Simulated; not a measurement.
# Sr2CrO4: relaxation and properties, part 2 of 3

The task, for Sr2CrO4: find the equilibrium cell and compare with the cell as listed.

DFT r2SCAN, scalar-relativistic, plane waves, PAW. Earlier steps stand in the parts before.

## 3. Relaxing cell and atoms

File input.yaml:

```yaml
crystal:
  lattice:
    - [-1.8861519754, 1.8861519754, 6.3161875397]
    - [1.8861519754, -1.8861519754, 6.3161875397]
    - [1.8861519754, 1.8861519754, -6.3161875397]
  atoms:
    - { symbol: Sr, position: [0.64628022, 0.64628022, 0.0] }
    - { symbol: Sr, position: [0.35371978, 0.35371978, 0.0] }
    - { symbol: Cr, position: [0.0, 0.0, 0.0], spin: 1.83 }
    - { symbol: O, position: [0.84368432, 0.84368432, 0.0] }
    - { symbol: O, position: [0.15631568, 0.15631568, 0.0] }
    - { symbol: O, position: [0.5, 0.0, 0.5] }
    - { symbol: O, position: [0.0, 0.5, 0.5] }
basis:
  ecutwfc: 500
kpoints:
  mp_grid: { grid: [14, 14, 14] }
hamiltonian:
  xc: r2scan
scf:
  occupations: { method: gaussian, width: 0.1 }
output:
  forces: true
  stress: true
  eigenvalues: true
  populations: true
  write_density: true
  write_potential: true
  elf: true
  volumetric_format: npy
magnetization:
  spin_polarized: true
relax:
  adjacent_minimum: "off"
  f_tol: 0.005
  max_steps: 80
  cell: { stress_tol: 0.05 }
```

Run with:

```bash
> dft run input.yaml --threads 2 --pin off --max-ram 5120MiB --backend cpu --events-out ev --progress --plain --runs-dir out
```

The program printed:

```text
Warning: RAYON_NUM_THREADS=2 ignored (pool sized by the plan → 2); use --threads N
basis.fft_grid_basis auto: the FFT boxes are laid along the combinations [[1, -1, 0], [0, 1, 0], [1, 0, 1]] of the cell's own vectors, 5.335, 6.856 and 3.772 Å long. The dense box has 40×54×30 points. Along the cell's own vectors, as sized, it would have 54×54×54, 2.43 times as many. Of the 16 symmetry operations that the crystal satisfies within crystal.symmetry.tolerance (time reversal apart; of a slab, those that keep its plane) the dense box along the cell's own vectors carries 16, and the one as laid loses 14 of those. basis.fft_grid_basis: typed keeps the cell's own vectors: state it where this run's energies or levels are differenced outside the engine with another run's, or held beside a run that keeps those vectors. Those combinations have planes normal to reciprocal vector 3, as the cell's own vectors have. Each planar average written beside output.write_density, output.write_potential has a row for each plane of the box: 30. The volumetric files lie along those combinations, not along the cell's own vectors: a cube or XSF file states them, and fields.json those of NumPy files.
Engine: dft, x86_64-unknown-linux-gnu
Pseudopotentials: kind: paw
Pseudopotential: Sr, paw, valence charge 10, recommended cutoff 500 eV (meta_gga), Sr.paw
Pseudopotential: Cr, paw, valence charge 14, recommended cutoff 500 eV (meta_gga), Cr.paw
Pseudopotential: O, paw, valence charge 6, recommended cutoff 500 eV (meta_gga), O.paw
Functional definition: r2SCAN
  parameter k0 = 0.174
  parameter k1 = 0.065
  parameter a1 = 4.9479
  exchange = r2scan_x(k0 = k0, k1 = k1, a1 = a1)
  correlation = r2scan_c
Crystal: 7 atoms, lattice volume = 89.881 Å³
Basis set: ecut = 500 eV, 2283 PW (Γ), FFT grids on a1−a2, a2, a1+a3, exchange–correlation on 160×216×120 points (64 copies of the dense FFT grid, shifted against one another)
Bands: 37, of which v1, the nominal top of the filled ones, is band 29 counted from 1 (28 counted from 0)
Symmetry: 16 space group operations
Space group: I4/mmm (ITA 139), of the structure as read, at distance tolerance 4.5e-5 Å
Magnetic group: BNS 139.531 (UNI 1191), of the structure as read, at distance tolerance 4.5e-5 Å
k-points: 244 of 2744
Non-local potential: Sr, projectors of the file, l = 0: 3, l = 1: 2, l = 2: 2
Non-local potential: Cr, projectors of the file, l = 0: 3, l = 1: 2, l = 2: 3, l = 3: 1
Non-local potential: O, projectors of the file, l = 0: 2, l = 1: 2, l = 2: 1
PAW form: soft (Blöchl's): semilocal exchange-correlation on the pseudo side does not see the compensation charge
PAW frozen core: Sr, regenerated for the run's functional (the file was generated under x = pbe(κ = 0.804, μ = 0.2195149727645171), c = pbe(β = 0.06672455060314922))
PAW frozen core: Cr, regenerated for the run's functional (the file was generated under x = pbe(κ = 0.804, μ = 0.2195149727645171), c = pbe(β = 0.06672455060314922))
PAW frozen core: O, regenerated for the run's functional (the file was generated under x = pbe(κ = 0.804, μ = 0.2195149727645171), c = pbe(β = 0.06672455060314922))
PAW one-centre angular grid: Sr, 302 points (default); XC on 160 Gauss nodes
PAW one-centre angular grid: Cr, 590 points (default); XC on 160 Gauss nodes
PAW one-centre angular grid: O, 302 points (default); XC on 160 Gauss nodes
Initial density: superposition of atomic densities (chi_scale 0.1, normalization cell, long waves kept (reshape's long-wave potential 0.16 eV rms))
Starting moments: Σ|m| = 1.83 μB on 1 of 7 sites
Initial wavefunctions: pseudopotential atomic-orbital guess
Functional: x = r2scan, c = r2scan; τ floored in thin density (d = 2e-4 eV/Å³)
SCF iter   1: F=—  HF=-12777.927918 eV  |F-HF|=—  |Δ(HF+E_count)|=         —  Δρ=5.41e-2 (↑4.33e-2 ↓5.41e-2)  dr2=1.22e1  dr2_τ=1.29e-1  dr2_m=1.52e-1  M=1.926 μB ∫|m|=2.066 μB  β_m=1.00  ethr=3.10e-3  ⟨swp⟩=9.4  Hψ=94714  notcnv=0
Mixer restart at iter 1: flushing history
preconditioner: auto → Kerker (q_TF=auto, 2.536 Å⁻¹)  [metal: Δε(μ)=0.002 eV  Ē_g=14.396 eV  σ=0.100 eV  W_gap=0.01  n_scr=24 (ndim 8)  ℏωp=26.6 eV  f_vac=0.000  D(μ)=2.25/eV (n_scr^D=12)]
spin=Collinear: Kerker preconditioning applied to the charge; magnetization (m = ρ↑ − ρ↓) channel mixes plain (no charge-response kernel on spin).
SCF iter   2: F=—  HF=-12777.669827 eV  |F-HF|=—  |Δ(HF+E_count)|=   2.58e-1  Δρ=3.26e-2 (↑2.57e-2 ↓3.26e-2)  dr2=5.67e0  dr2_τ=1.59e-2  dr2_m=3.78e-2  M=1.999 μB ∫|m|=2.109 μB  β_m=1.00  ethr=3.10e-3  ⟨swp⟩=2.7  Hψ=39818  notcnv=0  defer=1206  κ⁻¹=1.0e0(r=1)
SCF iter   3: F=—  HF=-12776.764547 eV  |F-HF|=—  |Δ(HF+E_count)|=   9.05e-1  Δρ=1.43e-2 (↑1.41e-2 ↓1.43e-2)  dr2=1.49e0  dr2_τ=1.13e-2  dr2_m=1.02e-2  M=2.000 μB ∫|m|=2.149 μB  β_m=1.00  ethr=3.10e-3  ⟨swp⟩=3.2  Hψ=38935  notcnv=0  defer=1275  κ⁻¹=4.3e-2(r=2)
SCF iter   4: F=—  HF=-12776.488297 eV  |F-HF|=—  |Δ(HF+E_count)|=   2.76e-1  Δρ=9.08e-3 (↑9.06e-3 ↓9.08e-3)  dr2=4.54e-1  dr2_τ=5.21e-3  dr2_m=9.76e-4  M=2.000 μB ∫|m|=2.210 μB  β_m=1.00  ethr=2.57e-3  ⟨swp⟩=2.6  Hψ=27196  notcnv=0  defer=1286  κ⁻¹=2.2e-2(r=3)
SCF iter   5: F=—  HF=-12776.475198 eV  |F-HF|=—  |Δ(HF+E_count)|=   1.31e-2  Δρ=5.69e-3 (↑5.69e-3 ↓5.46e-3)  dr2=1.24e-1  dr2_τ=1.54e-3  dr2_m=7.59e-4  M=2.000 μB ∫|m|=2.260 μB  β_m=1.00  ethr=7.82e-4  ⟨swp⟩=2.4  Hψ=34612  notcnv=0  defer=1292  κ⁻¹=5.4e-3(r=4)
SCF iter   6: F=—  HF=-12776.517838 eV  |F-HF|=—  |Δ(HF+E_count)|=         —  Δρ=3.31e-3 (↑3.31e-3 ↓3.28e-3)  dr2=4.04e-2  dr2_τ=7.04e-4  dr2_m=2.09e-4  M=2.000 μB ∫|m|=2.261 μB  β_m=1.00  ethr=2.15e-4  ⟨swp⟩=2.0  Hψ=38157  notcnv=0  defer=1304
Mixer restart at iter 6: flushing history
SCF iter   7: F=—  HF=-12776.514277 eV  |F-HF|=—  |Δ(HF+E_count)|=   3.56e-3  Δρ=2.77e-3 (↑2.77e-3 ↓2.59e-3)  dr2=3.10e-2  dr2_τ=3.51e-4  dr2_m=6.59e-5  M=2.000 μB ∫|m|=2.256 μB  β_m=1.00  ethr=6.97e-5  ⟨swp⟩=2.0  Hψ=19827  notcnv=0  defer=1304  κ⁻¹=1.0e0(r=1)
SCF iter   8: F=—  HF=-12776.512961 eV  |F-HF|=—  |Δ(HF+E_count)|=   1.32e-3  Δρ=1.34e-3 (↑1.34e-3 ↓1.10e-3)  dr2=5.47e-3  dr2_τ=6.23e-5  dr2_m=1.40e-4  M=2.000 μB ∫|m|=2.248 μB  β_m=1.00  ethr=5.34e-5  ⟨swp⟩=2.0  Hψ=30922  notcnv=0  defer=1305  κ⁻¹=4.5e-2(r=2)
SCF iter   9: F=—  HF=-12776.513252 eV  |F-HF|=—  |Δ(HF+E_count)|=   2.90e-4  Δρ=1.10e-3 (↑1.10e-3 ↓8.25e-4)  dr2=2.72e-3  dr2_τ=2.85e-5  dr2_m=3.74e-5  M=2.000 μB ∫|m|=2.246 μB  β_m=1.00  ethr=9.43e-6  ⟨swp⟩=2.4  Hψ=32164  notcnv=0  defer=1305  κ⁻¹=5.2e-3(r=3)
SCF iter  10: F=—  HF=-12776.513977 eV  |F-HF|=—  |Δ(HF+E_count)|=   7.25e-4  Δρ=7.87e-4 (↑7.87e-4 ↓6.46e-4)  dr2=1.69e-3  dr2_τ=1.56e-5  dr2_m=1.63e-5  M=2.000 μB ∫|m|=2.244 μB  β_m=1.00  ethr=4.70e-6  ⟨swp⟩=1.0  Hψ=18353  notcnv=0  defer=1302  κ⁻¹=2.1e-3(r=4)
SCF iter  11: F=—  HF=-12776.514264 eV  |F-HF|=—  |Δ(HF+E_count)|=   2.87e-4  Δρ=4.27e-4 (↑4.27e-4 ↓3.63e-4)  dr2=5.91e-4  dr2_τ=6.04e-6  dr2_m=3.19e-6  M=2.000 μB ∫|m|=2.245 μB  β_m=1.00  ethr=2.92e-6  ⟨swp⟩=2.1  Hψ=24074  notcnv=0  defer=1302  κ⁻¹=1.0e-3(r=5)
SCF iter  12: F=—  HF=-12776.514105 eV  |F-HF|=—  |Δ(HF+E_count)|=   1.60e-4  Δρ=1.91e-4 (↑1.51e-4 ↓1.91e-4)  dr2=7.53e-5  dr2_τ=1.79e-6  dr2_m=1.26e-6  M=2.000 μB ∫|m|=2.246 μB  β_m=1.00  ethr=1.02e-6  ⟨swp⟩=2.0  Hψ=31940  notcnv=0  defer=1301  κ⁻¹=3.0e-4(r=6)
SCF iter  13: F=—  HF=-12776.514184 eV  |F-HF|=—  |Δ(HF+E_count)|=   7.95e-5  Δρ=1.13e-4 (↑1.13e-4 ↓1.00e-4)  dr2=2.76e-5  dr2_τ=5.85e-7  dr2_m=3.45e-7  M=2.000 μB ∫|m|=2.246 μB  β_m=1.00  ethr=1.30e-7  ⟨swp⟩=2.0  Hψ=31490  notcnv=0  defer=1301  κ⁻¹=1.7e-4(r=7)
SCF iter  14: F=—  HF=-12776.514225 eV  |F-HF|=—  |Δ(HF+E_count)|=   4.04e-5  Δρ=5.04e-5 (↑5.04e-5 ↓3.51e-5)  dr2=5.80e-6  dr2_τ=8.32e-8  dr2_m=1.84e-7  M=2.000 μB ∫|m|=2.245 μB  β_m=1.00  ethr=4.77e-8  ⟨swp⟩=2.0  Hψ=29200  notcnv=0  defer=1301  κ⁻¹=3.5e-5(r=8)
SCF iter  15: F=—  HF=-12776.514224 eV  |F-HF|=—  |Δ(HF+E_count)|=   7.58e-7  Δρ=2.21e-5 (↑2.21e-5 ↓2.03e-5)  dr2=1.35e-6  dr2_τ=2.50e-8  dr2_m=1.47e-8  M=2.000 μB ∫|m|=2.245 μB  β_m=1.00  ethr=1.00e-8  ⟨swp⟩=2.1  Hψ=30023  notcnv=0  defer=1301  κ⁻¹=9.7e-6(r=8)
SCF iter  16: F=—  HF=-12776.514224 eV  |F-HF|=—  |Δ(HF+E_count)|=   2.40e-7  Δρ=1.60e-5 (↑1.60e-5 ↓1.41e-5)  dr2=4.91e-7  dr2_τ=8.87e-9  dr2_m=7.30e-9  M=2.000 μB ∫|m|=2.245 μB  β_m=1.00  ethr=2.32e-9  ⟨swp⟩=2.0  Hψ=31051  notcnv=0  defer=1301  κ⁻¹=1.4e-5(r=8)
SCF iter  17: F=—  HF=-12776.514225 eV  |F-HF|=—  |Δ(HF+E_count)|=   6.80e-7  Δρ=9.19e-6 (↑8.71e-6 ↓9.19e-6)  dr2=1.78e-7  dr2_τ=2.64e-9  dr2_m=1.31e-9  M=2.000 μB ∫|m|=2.245 μB  β_m=1.00  ethr=8.46e-10  ⟨swp⟩=2.0  Hψ=30051  notcnv=0  defer=1301  κ⁻¹=1.7e-5(r=8)
SCF iter  18: F=—  HF=-12776.514225 eV  |F-HF|=—  |Δ(HF+E_count)|=   8.76e-8  Δρ=6.62e-6 (↑6.62e-6 ↓4.72e-6)  dr2=6.94e-8  dr2_τ=8.40e-10  dr2_m=1.81e-9  M=2.000 μB ∫|m|=2.245 μB  β_m=1.00  ethr=3.07e-10  ⟨swp⟩=1.8  Hψ=24112  notcnv=0  defer=1301  κ⁻¹=3.5e-6(r=8)
SCF iter  19: F=-12776.514225 eV  HF=-12776.514225 eV  |F-HF|=7.89e-9  |Δ(HF+E_count)|=   2.08e-8  Δρ=4.53e-6 (↑4.53e-6 ↓3.04e-6)  dr2=3.40e-8  dr2_τ=4.45e-10  dr2_m=7.12e-10  M=2.000 μB ∫|m|=2.245 μB  ethr=1.20e-10  ⟨swp⟩=15.6  Hψ=137308  notcnv=0
SCF 1 converged in 19 iterations: F = -12776.514225 eV  dr2 = 3.40e-8
relax step   1: F+E_penalty+E_count = -12776.51422505 eV  Δ(F+E_penalty+E_count) = +0.000e0 eV  max|allowed force component| = 8.056e-2 eV/Å  Δτ_max = 0.0000 Å  P = +0.246 GPa  Ω = 89.881 Å³  (19 SCF iters, dr2 threshold 1.00e-7 eV, accepted)
[... 19 lines left out ...]
relax step   2: F+E_penalty+E_count = -12776.51316379 eV  Δ(F+E_penalty+E_count) = +1.061e-3 eV  max|allowed force component| = 1.382e-1 eV/Å  Δτ_max = 0.0139 Å  P = +0.274 GPa  Ω = 89.857 Å³  energy of the carried Pulay correction = +1.181e-5 eV  (11 SCF iters, dr2 threshold 4.06e-7 eV, rejected (line search))
[... 24 lines left out ...]
relax step   3: F+E_penalty+E_count = -12776.51471171 eV  Δ(F+E_penalty+E_count) = -4.867e-4 eV  max|allowed force component| = 2.546e-2 eV/Å  Δτ_max = 0.0045 Å  P = +0.137 GPa  Ω = 89.934 Å³  energy of the carried Pulay correction = -2.565e-5 eV  (19 SCF iters, accepted)
[... 13 lines left out ...]
relax step   4: F+E_penalty+E_count = -12776.51474243 eV  Δ(F+E_penalty+E_count) = -3.073e-5 eV  max|allowed force component| = 1.362e-2 eV/Å  Δτ_max = 0.0005 Å  P = +0.054 GPa  Ω = 89.976 Å³  energy of the carried Pulay correction = -4.558e-5 eV  (8 SCF iters, dr2 threshold 1.16e-7 eV, accepted)
[... 16 lines left out ...]
relax step   5: F+E_penalty+E_count = -12776.51475641 eV  Δ(F+E_penalty+E_count) = -1.397e-5 eV  max|allowed force component| = 1.500e-3 eV/Å  Δτ_max = 0.0009 Å  P = -0.009 GPa  Ω = 89.999 Å³  energy of the carried Pulay correction = -5.691e-5 eV  (11 SCF iters, dr2 threshold 3.12e-8 eV, accepted)
[... 19 lines left out ...]
relax step   6: F+E_penalty+E_count = -12776.51481421 eV  Δ(F+E_penalty+E_count) = -5.780e-5 eV  max|allowed force component| = 1.567e-3 eV/Å  Δτ_max = 0.0000 Å  P = -0.009 GPa  Ω = 89.999 Å³  stress off target by 2.37e-2 GPa  SCF on the basis re-selected at this cell (its energy is not comparable with the rows above)  (14 SCF iters)
basis re-selected at this cell: Δ(F+E_penalty+E_count) = -5.780e-5 eV, ΔP = -0.000 GPa vs the last step (what re-selecting the basis moved, of the pressure what is left beyond the Pulay correction that the steps carried, after the strain that the cell walked since its last selection, with what the two solves' SCF thresholds leave and, on support functions, any second-order correction that the steps lacked; it is no measure of the basis error at this ecutwfc). This SCF's stress stands 2.37e-2 GPa from its target on what of the cell is left free (relax.cell.stress_tol is 5.00e-2 GPa) and its largest allowed force component is 1.57e-3 eV/Å (relax.f_tol is 5.00e-3 eV/Å): within both
SCF converged after 14 iterations
Stability not checked: this state was not tested for a lower state beside it, because the mixer in use, unlike msr1, does not test its closes by its own steps (another_mixer; see scf.mixing.algorithm and scf.lower_state_search)
Magnetization: 2.0000 μB (30.0000 up, 28.0000 down)
Absolute magnetization: 2.2508 μB (∫|ρ↑−ρ↓|, with the PAW one-centre terms)
Spin contamination: 0.0634 ħ² per cell (⟨S²⟩ above its minimum at these occupations)
Per-site moments (μB) at R_I (Å): [(-0.0002631094093848611, 1.0288233179029471), (-0.0002631094093850104, 1.0288233179029465), (1.662778348179397, 0.7784297530724698), (0.02875853214747199, 0.8163721298246693), (0.028758532147472378, 0.8163721298246693), (-0.04046028327307997, 0.7784297530724698), (-0.04046028327308007, 0.7784297530724698)]
Free energy (F): -12776.514814 eV
Harris-Foulkes:  -12776.514814 eV  (|F-HF|=3.64e-11)
Internal energy: -12776.501840 eV  (E = F + TS)
E sigma→0 (E₀):  -12776.508327 eV
Entropy (-TS):   -0.012974 eV (-1.853 meV/atom)
Fermi energy:    10.199999 eV
--- Per-component energies (eV) ---
  E_band       = -382.314283
  E_kinetic    = 1542.980704
  E_local      = -4687.038501  (includes V_loc(G=0)·N_el)
  E_nonlocal   = 669.048740
  E_hartree    = 1744.888930
  E_xc         = -763.245104
  E_vxc        = -984.429442  (∫ρ·V_xc dr)
  E_paw        = -7270.310269  (= ΣΔE_a)
  E_vpaw       = -471.127447  (= ΣTr[D̂ρ^β])
  E_aug_tail   = 0.004389  (compensation charges beyond the density's cutoff)
  E_vtau       = 58.469699  (kinetic-family band-sum trace: ∫τ·v_τ [+ j·A + Jᵃ·Aᵃ] dr)
  E_ewald      = -4012.138566
  E_core_change = -0.692164  (= ΣΔE_core)
  E_smearing   = -0.012974  (= −TS)
  E_closure    = -0.000000  (closes the sum)
  Σ components = -12776.514814   (vs F -12776.514814, Δ=0.00e0)
--- Forces (eV/Å), atoms counted from 1 ---
  atom   1  Sr     0.00000000    -0.00000000    -0.00156670
  atom   2  Sr     0.00000000    -0.00000000     0.00156670
  atom   3  Cr    -0.00000000     0.00000000     0.00000000
  atom   4  O      0.00000000     0.00000000    -0.00033114
  atom   5  O      0.00000000    -0.00000000     0.00033114
  atom   6  O      0.00000000     0.00000000     0.00000000
  atom   7  O      0.00000000     0.00000000     0.00000000
  max |Σ_I F_I| component: 1.21e-17 eV/Å
--- Stress (GPa, compression-positive) ---
       -0.023695      -0.000000       0.000000
       -0.000000      -0.023695       0.000000
        0.000000       0.000000       0.019996
  P = ⅓ Tr σ = -0.0091 GPa (-0.091 kbar)
--- Band table (eV; the first three rows and the last of 488) ---
  k-point 0 ↑: bands = ["-66.1887", "-36.3746", "-36.3746", "-36.1651", "-24.1256", "-24.0326", "-9.9552", "-8.6594", "-7.7661", "-7.4741", "-5.4869", "-5.4869", "-5.3890", "-5.3890", "-5.1881", "-5.0854", "5.5284", "5.5284", "6.0491", "6.2756", "7.1887", "7.1887", "7.1983", "8.0146", "8.0146", "8.1458", "8.9361", "8.9361", "8.9905", "9.6632", "9.6632", "11.2259", "12.4892", "15.0196", "15.1207", "15.9164", "17.0653"]
[... 3 lines left out ...]
--- Relaxed structure (5 steps of the walk, 4 accepted, 1 SCFs on fresh bases) ---
  F+E_penalty+E_count = -12776.51481421 eV   max|allowed force component| = 1.567e-3 eV/Å   (the final SCF, on the basis selected at the relaxed cell)
  cell:  # Å, volume = 89.9990 Å³
    - [-1.8871024316908358, 1.8871024316908358, 6.318105729375557]
    - [1.8871024316908358, -1.8871024316908358, 6.318105729375557]
    - [1.8871024316908358, 1.8871024316908358, -6.318105729375557]
  atoms:
    - { symbol: Sr, position: [0.6460014063548772, 0.6460014063548772, 3.039860562392128e-36] }
    - { symbol: Sr, position: [0.3539985936451228, 0.3539985936451228, -6.894602840745907e-37] }
    - { symbol: Cr, position: [4.9044150024760965e-21, 4.904415002476099e-21, -8.831968179691913e-37] }
    - { symbol: O, position: [0.8433799594482486, 0.8433799594482486, 3.684517369859771e-36] }
    - { symbol: O, position: [0.15662004055175155, 0.15662004055175155, -5.363909333765142e-37] }
    - { symbol: O, position: [0.5, 4.904415002476097e-21, 0.5] }
    - { symbol: O, position: [4.9044150024760995e-21, 0.5, 0.5] }
--- Löwdin populations: 7 sites ---
  site symbol       q [e]    m [muB]
     0     Sr      8.2709     0.0087
     1     Sr      8.2709     0.0087
     2     Cr     12.7565     1.9411
     3      O      7.1513     0.0415
     4      O      7.1513     0.0415
     5      O      6.8830    -0.0472
     6      O      6.8830    -0.0472
  spilling = 0.010913 (of n_electrons = 58.000000)
```

Wall time 34 min (2 threads of Intel Xeon at 2.50GHz (Skylake/Cascade Lake), shared host); peak memory 1.8 GiB.

The steps of the relaxation:

```csv
step,E - E(step 1) (eV/cell),largest force component (eV/Å),pressure (GPa),volume (Å³)
1,0.0000,0.0806,0.25,89.88
2,0.0011,0.1382,0.27,89.86
3,-0.0005,0.0255,0.14,89.93
4,-0.0005,0.0136,0.05,89.98
5,-0.0005,0.0015,-0.01,90.00
6,-0.0006,0.0016,-0.01,90.00
```

Step 1 is the start. Step 6 repeats the geometry before it on a plane-wave basis chosen anew for that cell, so its energy need not be comparable with the rows above. Step 2 was tried and not accepted.

Lengths and angles in the start's conventional setting:

|  | before | after | change |
| --- | --- | --- | --- |
| a (Å) | 3.772 | 3.774 | +0.1 % |
| b (Å) | 3.772 | 3.774 | +0.1 % |
| c (Å) | 12.632 | 12.636 | 0.0 % |
| volume (Å³/atom) | 12.84 | 12.86 | +0.1 % |
| shortest distance (Å) | 1.886 | 1.887 | +0.1 % |
| space group (0.01 Å) | I4/mmm | I4/mmm | same |

Forces and stress were held to the start's 16 operations: a distortion of lower symmetry was not tested.

By site:

| atom | moment in the atom's sphere (μB) | Löwdin electrons |
| --- | --- | --- |
| Sr1 | 0.00 | 8.27 |
| Sr2 | 0.00 | 8.27 |
| Cr3 | 1.66 | 12.76 |
| O4 | 0.03 | 7.15 |
| O5 | 0.03 | 7.15 |
| O6 | -0.04 | 6.88 |
| O7 | -0.04 | 6.88 |

The Löwdin counts miss 0.63 of the 58 electrons, which the atomic orbitals do not span, so they are no charges.

Axes a, b and c in the maps are those of this run's conventional cell (a, b, c = 3.774, 3.774, 12.636 Å).

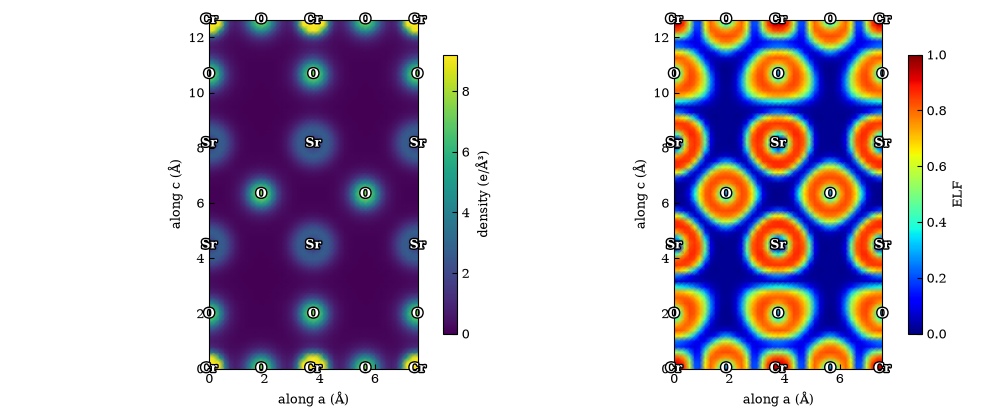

Density (left) and ELF (right) in a lattice plane of the grid's cell (edges 3.77 and 12.64 Å, at 0.000 of the third edge), which holds Sr and Cr and O. Only atoms in the plane are labelled; the density scale stops at 9.21 e/Å³. Both are smooth fields of the valence electrons: close to the nuclei they are not physical.

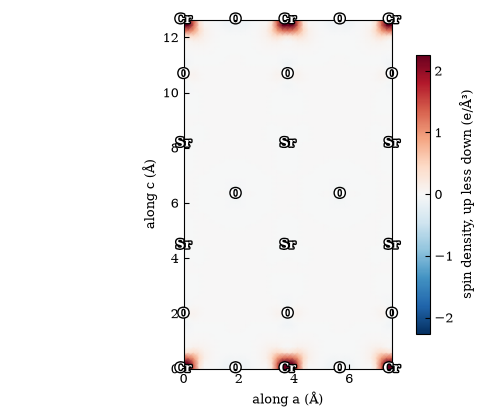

Spin density in a lattice plane of the grid's cell (edges 3.77 and 12.64 Å, at 0.000 of the third edge), which holds Sr and Cr and O.

Outside the cores ELF peaks at 0.84 in the shell around O, 0.6 Å from O.

[end of part 2 of 3]
